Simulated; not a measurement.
## InSb: geometry relaxation (part 1 of 5)

InSb (20 atoms in the cell), computed with DFT PBE, scalar-relativistic, plane waves, PAW, spin-polarised.

The structure derives from an entry of the Crystallography Open Database. It belongs to a series of runs on one base structure; here: wire along [1 1 0], 20 atoms a period. Figures and captions count atoms from 1; the log counts them from 0 in places.

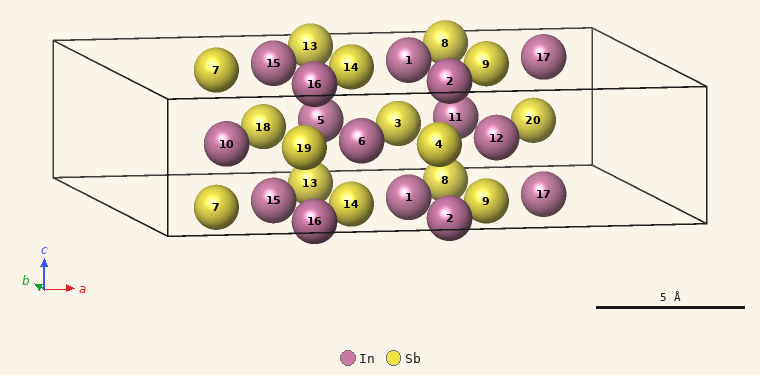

The starting structure (spheres-only view of the cell of the calculation, with the vacuum cut short, seen slightly off an axis; atoms are numbered from 1 in the order of the input). An atom can appear more than once, as a periodic image.

### The input
```yaml
crystal:
  lattice:
    - [20.7, 0.0, 0.0]
    - [0.0, 20.9, 0.0]
    - [0.0, 0.0, 4.6915474082]
  atoms:
    - { symbol: In, position: [0.5566612006, 0.5396821171, 0.0], spin: 0.3 }
    - { symbol: In, position: [0.5566612006, 0.2222251805, 0.0], spin: 0.3 }
    - { symbol: Sb, position: [0.5566612006, 0.6190463512, 0.5], spin: 0.3 }
    - { symbol: Sb, position: [0.5566612006, 0.3015894147, 0.5], spin: 0.3 }
    - { symbol: In, position: [0.4433387994, 0.6984105853, 0.5], spin: 0.3 }
    - { symbol: In, position: [0.4433387994, 0.3809536488, 0.5], spin: 0.3 }
    - { symbol: Sb, position: [0.2166939971, 0.4603178829, 0.0], spin: 0.3 }
    - { symbol: Sb, position: [0.6699836017, 0.7777748195, 1.0], spin: 0.3 }
    - { symbol: Sb, position: [0.6699836017, 0.4603178829, 1.0], spin: 0.3 }
    - { symbol: In, position: [0.2166939971, 0.3809536488, 0.5], spin: 0.3 }
    - { symbol: In, position: [0.6699836017, 0.6984105853, 0.5], spin: 0.3 }
    - { symbol: In, position: [0.6699836017, 0.3809536488, 0.5], spin: 0.3 }
    - { symbol: Sb, position: [0.4433387994, 0.7777748195, 0.0], spin: 0.3 }
    - { symbol: Sb, position: [0.4433387994, 0.4603178829, 0.0], spin: 0.3 }
    - { symbol: In, position: [0.3300163983, 0.5396821171, 0.0], spin: 0.3 }
    - { symbol: In, position: [0.3300163983, 0.2222251805, 0.0], spin: 0.3 }
    - { symbol: In, position: [0.7833060029, 0.5396821171, 1.0], spin: 0.3 }
    - { symbol: Sb, position: [0.3300163983, 0.6190463512, 0.5], spin: 0.3 }
    - { symbol: Sb, position: [0.3300163983, 0.3015894147, 0.5], spin: 0.3 }
    - { symbol: Sb, position: [0.7833060029, 0.6190463512, 0.5], spin: 0.3 }
basis:
  ecutwfc: 420
kpoints:
  mp_grid: { grid: [1, 1, 12] }
hamiltonian:
  xc: pbe
scf:
  occupations: { method: gaussian, width: 0.05 }
  lower_state_search: "off"
output:
  forces: true
  stress: true
  eigenvalues: true
  populations: true
  write_density: true
  write_potential: true
  elf: true
  volumetric_format: npy
magnetization:
  spin_polarized: true
relax:
  adjacent_minimum: "off"
  f_tol: 0.02
  max_steps: 45
  cell: { fix: [a, b, alpha, beta, gamma], stress_tol: 0.03 }
```

Hardware: 4 threads of AMD EPYC (Zen 5), 32 GiB of memory available, shared host.

Launch command:
```bash
dft run input.yaml --threads 4 --pin off --max-ram 11264MiB --backend cpu --events-out ev --progress --plain --runs-dir out
```

### Output
```
Engine: dft, x86_64-unknown-linux-gnu
Pseudopotentials: kind: paw
Pseudopotential: In, paw, valence charge 13, recommended cutoff 420 eV (normal), In.paw
Pseudopotential: Sb, paw, valence charge 15, recommended cutoff 420 eV (normal), Sb.paw
Functional definition: PBE
  parameter kappa = 0.804
  parameter beta = 0.06672455060314922
  exchange = pbe_x(kappa = kappa, mu = beta*pi^2/3)
  correlation = pbe_c(beta = beta)
Crystal: 20 atoms, lattice volume = 2029.704 Å³
Basis set: ecut = 420 eV, 39631 PW (Γ), exchange–correlation on 288×288×64 points (8 copies of the dense FFT grid, shifted against one another)
Bands: 172, of which v1, the nominal top of the filled ones, is band 140 counted from 1 (139 counted from 0)
Symmetry: 2 space group operations
Space group: Pm (ITA 6), of the structure as read, at distance tolerance 1.3e-4 Å
Magnetic group: BNS 6.18 (UNI 25), of the structure as read, at distance tolerance 1.3e-4 Å
k-points: 7 of 12
Non-local potential: In, projectors of the file, l = 0: 2, l = 1: 2, l = 2: 2, l = 3: 2
Non-local potential: Sb, projectors of the file, l = 0: 2, l = 1: 2, l = 2: 2, l = 3: 2
PAW form: soft (Blöchl's): semilocal exchange-correlation on the pseudo side does not see the compensation charge
PAW one-centre angular grid: In, 590 points (default); XC on 64 Gauss nodes
PAW one-centre angular grid: Sb, 590 points (default); XC on 64 Gauss nodes
Initial density: superposition of atomic densities (neutral atoms: chi_scale 0, normalization atom)
Starting moments: Σ|m| = 6 μB on 20 of 20 sites
Initial wavefunctions: pseudopotential atomic-orbital guess
Functional: x = pbe(κ = 0.804, μ = 0.2195149727645171), c = pbe(β = 0.06672455060314922)
SCF iter   1: F=—  HF=-120818.875480 eV  |F-HF|=—  |Δ(HF+E_count)|=         —  Δρ=1.03e-2 (↑1.03e-2 ↓1.03e-2)  dr2=1.96e1  dr2_m=1.20e0  M=0.544 μB ∫|m|=0.571 μB  β_m=0.30  ethr=3.10e-3  ⟨swp⟩=6.8  Hψ=10108  notcnv=0  defer=81
preconditioner: auto → LDOS  [metal: Δε(μ)=0.004 eV  Ē_g=12.427 eV  σ=0.050 eV  W_gap=0.05  n_scr=274 (ndim 8)  ℏωp=11.1 eV  f_vac=0.578  D(μ)=12.37/eV (n_scr^D=36)]
spin=Collinear: LDOS preconditioning applied to the charge; magnetization (m = ρ↑ − ρ↓) channel mixes plain (no charge-response kernel on spin).
SCF iter   2: F=—  HF=-120817.445670 eV  |F-HF|=—  |Δ(HF+E_count)|=    1.43e0  Δρ=7.33e-3 (↑6.96e-3 ↓7.33e-3)  dr2=7.33e0  dr2_m=6.02e-1  M=0.372 μB ∫|m|=0.400 μB  β_m=0.30  ethr=3.10e-3  ⟨swp⟩=2.6  Hψ=2839  notcnv=0  defer=358
SCF iter   3: F=—  HF=-120817.010029 eV  |F-HF|=—  |Δ(HF+E_count)|=   4.36e-1  Δρ=5.06e-3 (↑4.33e-3 ↓5.06e-3)  dr2=3.88e0  dr2_m=2.93e-1  M=0.562 μB ∫|m|=0.569 μB  β_m=0.30  ethr=2.62e-3  ⟨swp⟩=2.1  Hψ=2414  notcnv=0  defer=360
SCF iter   4: F=—  HF=-120816.898535 eV  |F-HF|=—  |Δ(HF+E_count)|=   1.11e-1  Δρ=3.63e-3 (↑3.09e-3 ↓3.63e-3)  dr2=1.45e0  dr2_m=1.49e-1  M=0.361 μB ∫|m|=0.380 μB  β_m=0.30  ethr=1.38e-3  ⟨swp⟩=1.9  Hψ=2795  notcnv=0  defer=362
SCF iter   5: F=—  HF=-120816.809218 eV  |F-HF|=—  |Δ(HF+E_count)|=   8.93e-2  Δρ=2.21e-3 (↑2.15e-3 ↓2.21e-3)  dr2=2.77e-1  dr2_m=7.46e-2  M=0.313 μB ∫|m|=0.334 μB  β_m=0.30  ethr=5.18e-4  ⟨swp⟩=2.1  Hψ=2238  notcnv=0  defer=362
SCF iter   6: F=—  HF=-120816.806915 eV  |F-HF|=—  |Δ(HF+E_count)|=   2.30e-3  Δρ=1.65e-3 (↑1.53e-3 ↓1.65e-3)  dr2=3.84e-1  dr2_m=3.69e-2  M=0.364 μB ∫|m|=0.384 μB  β_m=0.30  ethr=9.90e-5  ⟨swp⟩=2.1  Hψ=3424  notcnv=0  defer=362
SCF iter   7: F=—  HF=-120816.788387 eV  |F-HF|=—  |Δ(HF+E_count)|=   1.85e-2  Δρ=1.16e-3 (↑1.16e-3 ↓1.04e-3)  dr2=1.40e-1  dr2_m=1.91e-2  M=0.230 μB ∫|m|=0.267 μB  β_m=0.30  ethr=9.90e-5  ⟨swp⟩=2.0  Hψ=2453  notcnv=0  defer=362
Mixer restart at iter 7: flushing history
spin-set hold released at iteration 7 (site moments contracting): the magnetisation degrees of freedom join the quasi-Newton model from the next iteration; the mixer history was flushed
SCF iter   8: F=—  HF=-120816.784280 eV  |F-HF|=—  |Δ(HF+E_count)|=   4.11e-3  Δρ=8.01e-4 (↑8.01e-4 ↓7.51e-4)  dr2=5.88e-2  dr2_m=9.53e-3  M=0.218 μB ∫|m|=0.258 μB  β_m=0.59  ethr=5.01e-5  ⟨swp⟩=1.0  Hψ=2356  notcnv=0  defer=362
SCF iter   9: F=—  HF=-120816.782001 eV  |F-HF|=—  |Δ(HF+E_count)|=   2.28e-3  Δρ=1.91e-4 (↑1.91e-4 ↓1.57e-4)  dr2=7.92e-3  dr2_m=2.08e-4  M=0.178 μB ∫|m|=0.231 μB  β_m=0.62  ethr=2.10e-5  ⟨swp⟩=2.0  Hψ=2204  notcnv=0  defer=362
SCF iter  10: F=—  HF=-120816.781520 eV  |F-HF|=—  |Δ(HF+E_count)|=   4.81e-4  Δρ=1.12e-4 (↑9.63e-5 ↓1.12e-4)  dr2=4.67e-3  dr2_m=5.01e-5  M=0.168 μB ∫|m|=0.231 μB  β_m=0.64  ethr=2.83e-6  ⟨swp⟩=2.0  Hψ=3168  notcnv=0  defer=362
SCF iter  11: F=—  HF=-120816.781433 eV  |F-HF|=—  |Δ(HF+E_count)|=   8.68e-5  Δρ=9.67e-5 (↑9.67e-5 ↓6.53e-5)  dr2=2.17e-3  dr2_m=5.34e-5  M=0.169 μB ∫|m|=0.245 μB  β_m=0.59  ethr=1.67e-6  ⟨swp⟩=1.8  Hψ=2351  notcnv=0  defer=362
SCF iter  12: F=—  HF=-120816.781490 eV  |F-HF|=—  |Δ(HF+E_count)|=   5.72e-5  Δρ=6.70e-5 (↑4.97e-5 ↓6.70e-5)  dr2=2.04e-4  dr2_m=5.61e-5  M=0.176 μB ∫|m|=0.275 μB  β_m=0.66  ethr=7.74e-7  ⟨swp⟩=1.9  Hψ=2408  notcnv=0  defer=362
SCF iter  13: F=—  HF=-120816.781778 eV  |F-HF|=—  |Δ(HF+E_count)|=   2.88e-4  Δρ=7.16e-5 (↑5.78e-5 ↓7.16e-5)  dr2=2.16e-4  dr2_m=7.22e-5  M=0.192 μB ∫|m|=0.328 μB  β_m=0.66  ethr=7.27e-8  ⟨swp⟩=2.3  Hψ=3243  notcnv=0  defer=362
SCF iter  14: F=—  HF=-120816.782051 eV  |F-HF|=—  |Δ(HF+E_count)|=   2.72e-4  Δρ=7.99e-5 (↑6.65e-5 ↓7.99e-5)  dr2=2.27e-4  dr2_m=9.46e-5  M=0.206 μB ∫|m|=0.374 μB  β_m=0.83  ethr=7.27e-8  ⟨swp⟩=2.0  Hψ=2533  notcnv=0  defer=362
SCF iter  15: F=—  HF=-120816.783010 eV  |F-HF|=—  |Δ(HF+E_count)|=   9.59e-4  Δρ=1.04e-4 (↑9.66e-5 ↓1.04e-4)  dr2=2.62e-4  dr2_m=1.81e-4  M=0.233 μB ∫|m|=0.487 μB  β_m=0.91  ethr=7.27e-8  ⟨swp⟩=3.0  Hψ=4043  notcnv=0  defer=362
SCF iter  16: F=—  HF=-120816.782518 eV  |F-HF|=—  |Δ(HF+E_count)|=   4.92e-4  Δρ=9.26e-5 (↑8.47e-5 ↓9.26e-5)  dr2=2.03e-4  dr2_m=1.41e-4  M=0.216 μB ∫|m|=0.428 μB  β_m=0.96  ethr=7.27e-8  ⟨swp⟩=2.1  Hψ=3390  notcnv=0  defer=362
SCF iter  17: F=—  HF=-120816.782178 eV  |F-HF|=—  |Δ(HF+E_count)|=   3.40e-4  Δρ=9.00e-5 (↑7.28e-5 ↓9.00e-5)  dr2=3.46e-4  dr2_m=1.15e-4  M=0.202 μB ∫|m|=0.383 μB  β_m=0.39  ethr=7.24e-8  ⟨swp⟩=2.0  Hψ=3147  notcnv=0  defer=362
SCF iter  18: F=—  HF=-120816.782744 eV  |F-HF|=—  |Δ(HF+E_count)|=   5.66e-4  Δρ=1.00e-4 (↑9.14e-5 ↓1.00e-4)  dr2=1.32e-4  dr2_m=1.67e-4  M=0.217 μB ∫|m|=0.450 μB  β_m=0.99  ethr=7.24e-8  ⟨swp⟩=2.0  Hψ=3612  notcnv=0  defer=362
SCF iter  19: F=—  HF=-120816.784204 eV  |F-HF|=—  |Δ(HF+E_count)|=   1.46e-3  Δρ=1.30e-4 (↑1.27e-4 ↓1.30e-4)  dr2=2.48e-4  dr2_m=3.01e-4  M=0.249 μB ∫|m|=0.583 μB  β_m=0.99  ethr=4.73e-8  ⟨swp⟩=3.0  Hψ=4071  notcnv=0  defer=362
SCF iter  20: F=—  HF=-120816.784510 eV  |F-HF|=—  |Δ(HF+E_count)|=   3.06e-4  Δρ=1.37e-4 (↑1.34e-4 ↓1.37e-4)  dr2=1.41e-4  dr2_m=3.41e-4  M=0.241 μB ∫|m|=0.592 μB  β_m=1.00  ethr=4.73e-8  ⟨swp⟩=2.0  Hψ=2585  notcnv=0  defer=364
SCF iter  21: F=—  HF=-120816.784610 eV  |F-HF|=—  |Δ(HF+E_count)|=   1.00e-4  Δρ=1.39e-4 (↑1.39e-4 ↓1.38e-4)  dr2=1.39e-4  dr2_m=3.53e-4  M=0.239 μB ∫|m|=0.594 μB  β_m=1.00  ethr=4.73e-8  ⟨swp⟩=1.9  Hψ=2082  notcnv=0  defer=364
SCF iter  22: F=—  HF=-120816.785007 eV  |F-HF|=—  |Δ(HF+E_count)|=   3.97e-4  Δρ=1.49e-4 (↑1.49e-4 ↓1.42e-4)  dr2=1.78e-4  dr2_m=3.91e-4  M=0.244 μB ∫|m|=0.621 μB  β_m=0.31  ethr=4.73e-8  ⟨swp⟩=2.0  Hψ=2503  notcnv=0  defer=364
SCF iter  23: F=—  HF=-120816.785654 eV  |F-HF|=—  |Δ(HF+E_count)|=   6.47e-4  Δρ=1.56e-4 (↑1.56e-4 ↓1.56e-4)  dr2=8.88e-5  dr2_m=4.51e-4  M=0.249 μB ∫|m|=0.657 μB  β_m=1.00  ethr=4.73e-8  ⟨swp⟩=2.0  Hψ=3609  notcnv=0  defer=364
SCF iter  24: F=—  HF=-120816.786558 eV  |F-HF|=—  |Δ(HF+E_count)|=   9.04e-4  Δρ=1.68e-4 (↑1.68e-4 ↓1.62e-4)  dr2=2.69e-4  dr2_m=4.99e-4  M=0.255 μB ∫|m|=0.685 μB  β_m=1.00  ethr=3.17e-8  ⟨swp⟩=2.0  Hψ=3618  notcnv=0  defer=364
SCF iter  25: F=—  HF=-120816.786038 eV  |F-HF|=—  |Δ(HF+E_count)|=   5.21e-4  Δρ=1.62e-4 (↑1.62e-4 ↓1.53e-4)  dr2=2.08e-4  dr2_m=4.55e-4  M=0.243 μB ∫|m|=0.649 μB  β_m=0.19  ethr=3.17e-8  ⟨swp⟩=2.0  Hψ=3064  notcnv=0  defer=364
SCF iter  26: F=—  HF=-120816.786568 eV  |F-HF|=—  |Δ(HF+E_count)|=   5.30e-4  Δρ=1.67e-4 (↑1.67e-4 ↓1.63e-4)  dr2=8.48e-5  dr2_m=5.03e-4  M=0.245 μB ∫|m|=0.676 μB  β_m=0.17  ethr=3.17e-8  ⟨swp⟩=2.0  Hψ=3450  notcnv=0  defer=364
SCF iter  27: F=—  HF=-120816.785565 eV  |F-HF|=—  |Δ(HF+E_count)|=   1.00e-3  Δρ=1.48e-4 (↑1.47e-4 ↓1.48e-4)  dr2=2.44e-5  dr2_m=4.04e-4  M=0.240 μB ∫|m|=0.625 μB  β_m=0.46  ethr=3.03e-8  ⟨swp⟩=3.0  Hψ=4003  notcnv=0  defer=364
SCF iter  28: F=—  HF=-120816.783575 eV  |F-HF|=—  |Δ(HF+E_count)|=   1.99e-3  Δρ=1.04e-4 (↑1.04e-4 ↓9.99e-5)  dr2=4.05e-5  dr2_m=1.91e-4  M=0.231 μB ∫|m|=0.502 μB  β_m=1.00  ethr=8.70e-9  ⟨swp⟩=4.0  Hψ=4546  notcnv=0  defer=364
SCF iter  29: F=—  HF=-120816.782070 eV  |F-HF|=—  |Δ(HF+E_count)|=   1.51e-3  Δρ=3.02e-5 (↑2.86e-5 ↓3.02e-5)  dr2=8.34e-5  dr2_m=1.30e-5  M=0.220 μB ∫|m|=0.313 μB  β_m=1.00  ethr=8.70e-9  ⟨swp⟩=4.0  Hψ=5773  notcnv=0  defer=364
SCF iter  30: F=—  HF=-120816.782059 eV  |F-HF|=—  |Δ(HF+E_count)|=   1.12e-5  Δρ=2.21e-5 (↑1.62e-5 ↓2.21e-5)  dr2=4.90e-5  dr2_m=5.52e-6  M=0.227 μB ∫|m|=0.309 μB  β_m=1.00  ethr=8.70e-9  ⟨swp⟩=2.8  Hψ=4056  notcnv=0  defer=364
SCF iter  31: F=—  HF=-120816.782067 eV  |F-HF|=—  |Δ(HF+E_count)|=   8.74e-6  Δρ=2.10e-5 (↑1.01e-5 ↓2.10e-5)  dr2=3.25e-5  dr2_m=4.09e-6  M=0.226 μB ∫|m|=0.329 μB  β_m=1.00  ethr=8.70e-9  ⟨swp⟩=3.0  Hψ=4070  notcnv=0  defer=364
SCF iter  32: F=—  HF=-120816.782076 eV  |F-HF|=—  |Δ(HF+E_count)|=   8.28e-6  Δρ=1.48e-5 (↑1.03e-5 ↓1.48e-5)  dr2=1.72e-5  dr2_m=2.53e-6  M=0.233 μB ∫|m|=0.338 μB  β_m=1.00  ethr=8.70e-9  ⟨swp⟩=2.1  Hψ=3446  notcnv=0  defer=364
SCF iter  33: F=—  HF=-120816.782082 eV  |F-HF|=—  |Δ(HF+E_count)|=   6.38e-6  Δρ=1.47e-5 (↑1.14e-5 ↓1.47e-5)  dr2=7.49e-6  dr2_m=2.90e-6  M=0.234 μB ∫|m|=0.343 μB  β_m=1.00  ethr=6.14e-9  ⟨swp⟩=2.0  Hψ=3531  notcnv=0  defer=364
SCF iter  34: F=—  HF=-120816.782061 eV  |F-HF|=—  |Δ(HF+E_count)|=   2.13e-5  Δρ=5.18e-6 (↑5.18e-6 ↓3.79e-6)  dr2=2.57e-6  dr2_m=2.49e-7  M=0.235 μB ∫|m|=0.326 μB  β_m=0.81  ethr=2.68e-9  ⟨swp⟩=3.0  Hψ=4052  notcnv=0  defer=364
SCF iter  35: F=—  HF=-120816.782061 eV  |F-HF|=—  |Δ(HF+E_count)|=   8.16e-7  Δρ=4.15e-6 (↑3.25e-6 ↓4.15e-6)  dr2=2.50e-7  dr2_m=2.44e-7  M=0.237 μB ∫|m|=0.329 μB  β_m=0.90  ethr=9.18e-10  ⟨swp⟩=2.0  Hψ=3310  notcnv=0  defer=364
SCF iter  36: F=—  HF=-120816.782060 eV  |F-HF|=—  |Δ(HF+E_count)|=   9.85e-7  Δρ=2.13e-6 (↑1.99e-6 ↓2.13e-6)  dr2=2.29e-7  dr2_m=7.19e-8  M=0.238 μB ∫|m|=0.327 μB  β_m=0.95  ethr=8.92e-11  ⟨swp⟩=3.0  Hψ=4073  notcnv=0  defer=364
iter 37 did not close the SCF: its close was put off for a magnetic moment that had not settled (scf_convergence_deferred on its scf_iter line)
SCF iter  37: F=-120816.782060 eV  HF=-120816.782060 eV  |F-HF|=2.36e-8  |Δ(HF+E_count)|=   3.62e-7  Δρ=5.23e-7 (↑3.51e-7 ↓5.23e-7)  dr2=3.42e-8  dr2_m=2.21e-9  M=0.238 μB ∫|m|=0.327 μB  β_m=0.91  ethr=3.57e-11  ⟨swp⟩=18.4  Hψ=21527  notcnv=0
iter 38 did not close the SCF: its close was put off for a magnetic moment that had not settled (scf_convergence_deferred on its scf_iter line)
SCF iter  38: F=-120816.782060 eV  HF=-120816.782060 eV  |F-HF|=6.80e-9  |Δ(HF+E_count)|=   4.41e-8  Δρ=5.39e-7 (↑4.73e-7 ↓5.39e-7)  dr2=6.54e-9  dr2_m=4.21e-9  M=0.239 μB ∫|m|=0.328 μB  β_m=0.95  ethr=1.22e-11  ⟨swp⟩=7.1  Hψ=14801  notcnv=0
iter 39 did not close the SCF: its close was put off for a magnetic moment that had not settled (scf_convergence_deferred on its scf_iter line)
SCF iter  39: F=-120816.782060 eV  HF=-120816.782060 eV  |F-HF|=1.13e-8  |Δ(HF+E_count)|=   3.93e-9  Δρ=5.02e-7 (↑5.01e-7 ↓5.02e-7)  dr2=2.05e-9  dr2_m=4.45e-9  M=0.239 μB ∫|m|=0.327 μB  β_m=0.98  ethr=2.33e-12  ⟨swp⟩=6.6  Hψ=13913  notcnv=0
iter 40 did not close the SCF: its close was put off for a magnetic moment that had not settled (scf_convergence_deferred on its scf_iter line)
SCF iter  40: F=-120816.782060 eV  HF=-120816.782060 eV  |F-HF|=2.66e-8  |Δ(HF+E_count)|=   4.26e-8  Δρ=7.14e-7 (↑6.98e-7 ↓7.14e-7)  dr2=1.81e-10  dr2_m=9.26e-9  M=0.239 μB ∫|m|=0.328 μB  β_m=0.99  ethr=1.00e-12  ⟨swp⟩=5.8  Hψ=13362  notcnv=0
iter 41 did not close the SCF: its close was put off for a magnetic moment that had not settled (scf_convergence_deferred on its scf_iter line)
SCF iter  41: F=-120816.782060 eV  HF=-120816.782060 eV  |F-HF|=1.27e-8  |Δ(HF+E_count)|=   3.61e-8  Δρ=5.43e-7 (↑4.97e-7 ↓5.43e-7)  dr2=1.50e-9  dr2_m=4.98e-9  M=0.239 μB ∫|m|=0.328 μB  β_m=0.99  ethr=1.00e-12  ⟨swp⟩=5.3  Hψ=12436  notcnv=0
iter 42 did not close the SCF: its close was put off for a magnetic moment that had not settled (scf_convergence_deferred on its scf_iter line)
SCF iter  42: F=-120816.782060 eV  HF=-120816.782060 eV  |F-HF|=2.01e-8  |Δ(HF+E_count)|=   1.91e-8  Δρ=6.25e-7 (↑6.23e-7 ↓6.25e-7)  dr2=6.16e-10  dr2_m=7.20e-9  M=0.239 μB ∫|m|=0.328 μB  β_m=1.00  ethr=1.00e-12  ⟨swp⟩=5.4  Hψ=12461  notcnv=0
iter 43 did not close the SCF: its close was put off for a magnetic moment that had not settled (scf_convergence_deferred on its scf_iter line)
SCF iter  43: F=-120816.782060 eV  HF=-120816.782060 eV  |F-HF|=1.14e-8  |Δ(HF+E_count)|=   2.52e-8  Δρ=4.92e-7 (↑4.63e-7 ↓4.92e-7)  dr2=9.32e-10  dr2_m=4.19e-9  M=0.239 μB ∫|m|=0.328 μB  β_m=1.00  ethr=1.00e-12  ⟨swp⟩=5.4  Hψ=11826  notcnv=0
iter 44 did not close the SCF: its close was put off for a magnetic moment that had not settled (scf_convergence_deferred on its scf_iter line)
SCF iter  44: F=-120816.782060 eV  HF=-120816.782060 eV  |F-HF|=7.86e-10  |Δ(HF+E_count)|=   2.93e-8  Δρ=2.38e-7 (↑2.38e-7 ↓1.52e-7)  dr2=1.41e-9  dr2_m=6.73e-10  M=0.239 μB ∫|m|=0.328 μB  β_m=1.00  ethr=1.00e-12  ⟨swp⟩=5.4  Hψ=12886  notcnv=0
SCF iter  45: F=-120816.782060 eV  HF=-120816.782060 eV  |F-HF|=3.20e-10  |Δ(HF+E_count)|=   4.37e-9  Δρ=1.09e-7 (↑8.34e-8 ↓1.09e-7)  dr2=3.47e-10  dr2_m=1.52e-10  M=0.238 μB ∫|m|=0.328 μB  ethr=1.00e-12  ⟨swp⟩=5.5  Hψ=12144  notcnv=0
The SCF converged. Along the directions that its mixing steps explored, a Ritz value of the dielectric operator 1 − χ₀K read negative at each of the last 4 readings (its real part and the size of its imaginary part sum to between -0.34 and -0.25).
SCF 1 converged in 45 iterations: F = -120816.782060 eV  dr2 = 3.47e-10
```

The PBE cell relaxation behind this (20 atoms in its input) took 34 min (wall time) on 4 threads of AMD EPYC 9R45 (Zen 5). The machine was shared with other jobs. The program was a development build.
